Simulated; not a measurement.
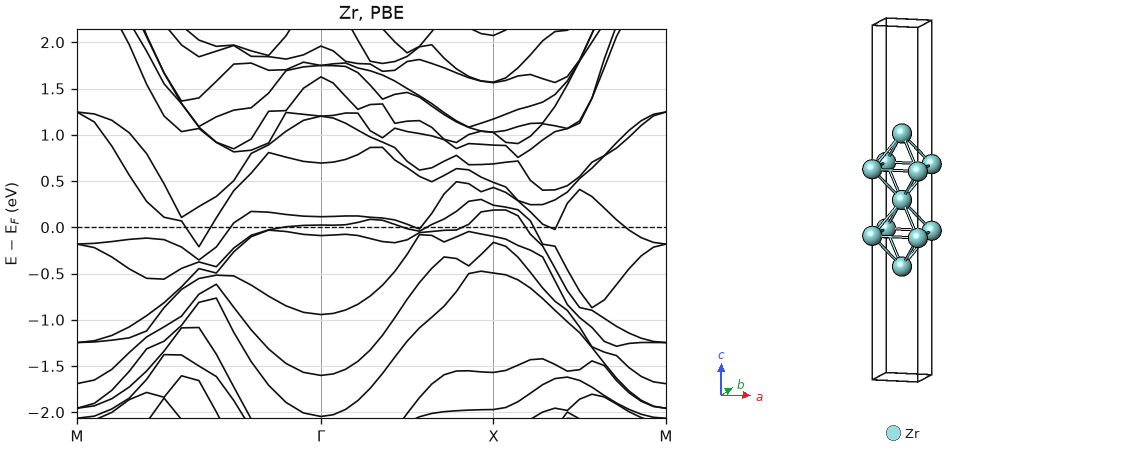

Band structure, beside the structure. Energies are counted from the Fermi level.

System: a (100) slab of Zr, 5 atoms in the cell, the (1 0 0) slab of Zr, cut from the database cell, not relaxed.

PBE, built-in PAW, no spin polarisation, no spin-orbit coupling, 8×8×1 k mesh, 420 eV cutoff, Fermi-Dirac smearing of 0.05 eV.

**Metal, semiconductor or insulator?**

A metal: bands cross the Fermi level along this path.

**Which levels at X lie nearest to the Fermi level?**

At X the nearest levels lie 0.10 eV below and 0.19 eV above the Fermi level.

With so many states at the Fermi level a magnetic or distorted state may lie lower. The k mesh is thin for a metal, so its Fermi level is uncertain. Bands are joined in order of energy, so crossings between the computed points show as kinks or gaps.

Run time: the PBE band structure behind this (5 atoms in its input) took 15 s of wall time on 4 threads of Arm Neoverse V1, with a peak memory of 0.68 GiB. The host was shared with other jobs. The program was a development build.
